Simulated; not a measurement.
# H_i in BaH₂: formation energy and charge states

An H interstitial, placed in a void with 4 neighbours (H_i) in BaH₂ (Pnma), in a supercell of 48 atoms. The energies are LDA results of an electronic-structure code, at geometries from PBEsol. Formation energies are given with chemical potentials of the pure elements. For H this is the H-rich limit, where the defect costs the least; under Ba-rich conditions every energy is 0.99 eV higher. The solid line is the lowest formation energy, dotted lines continue each charge state, and the slope is the charge.

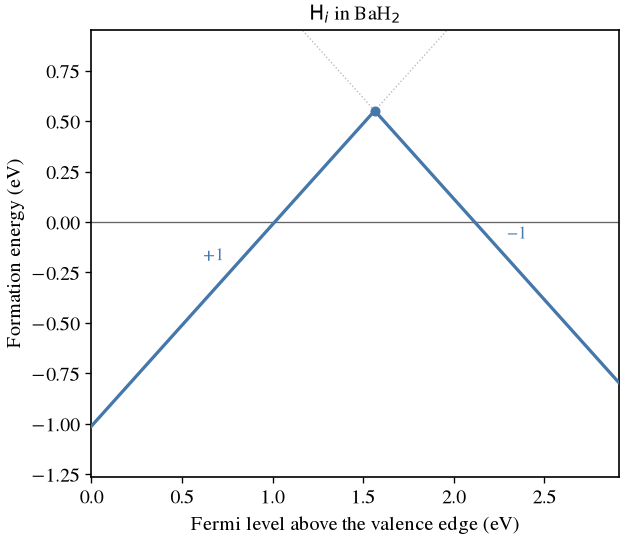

From the valence edge to the conduction edge the lowest charge state goes +1 → −1. The transition level is ε(+1/−1) = 1.56 eV above the valence edge. 0 is never the lowest state: the defect goes from +1 straight to −1, which is called negative-U behaviour.

Charge states from +1 to −1 were run. Only this site was run; in some charge states another one may be lower. The corrections for finite cell size reach 0.23 eV. The gap of 2.91 eV is that of LDA, which is as a rule too small; with a hybrid functional levels can move by several tenths of an eV too.

Values given without a source come from calculations.

Measured cost of this study's runs, whether or not they are used above, all on 2 threads of Arm Neoverse V1, shared host:

| run | level | formula | atoms | charge | k-mesh | cutoff | wall time |
| --- | --- | --- | --- | --- | --- | --- | --- |
| SCF | LDA | Ba16H33 | 49 | -1 | 1×1×1 | 420 eV | 7.1 s |
| SCF | LDA, spin-polarised | Ba16H33 | 49 | 0 | 1×1×1 | 420 eV | 19 s |
| SCF | LDA | Ba16H33 | 49 | +1 | 1×1×1 | 420 eV | 7.5 s |
| SCF | LDA | BaH2 | 48 | 0 | 1×1×1 | 420 eV | 10 s |
| place-levels (post-processing) | LDA | Ba16H33 | 49 | 0 | – | – | 0.32 s |

Each time is that of one step. Some steps read the files of earlier runs, which need not all be listed here.
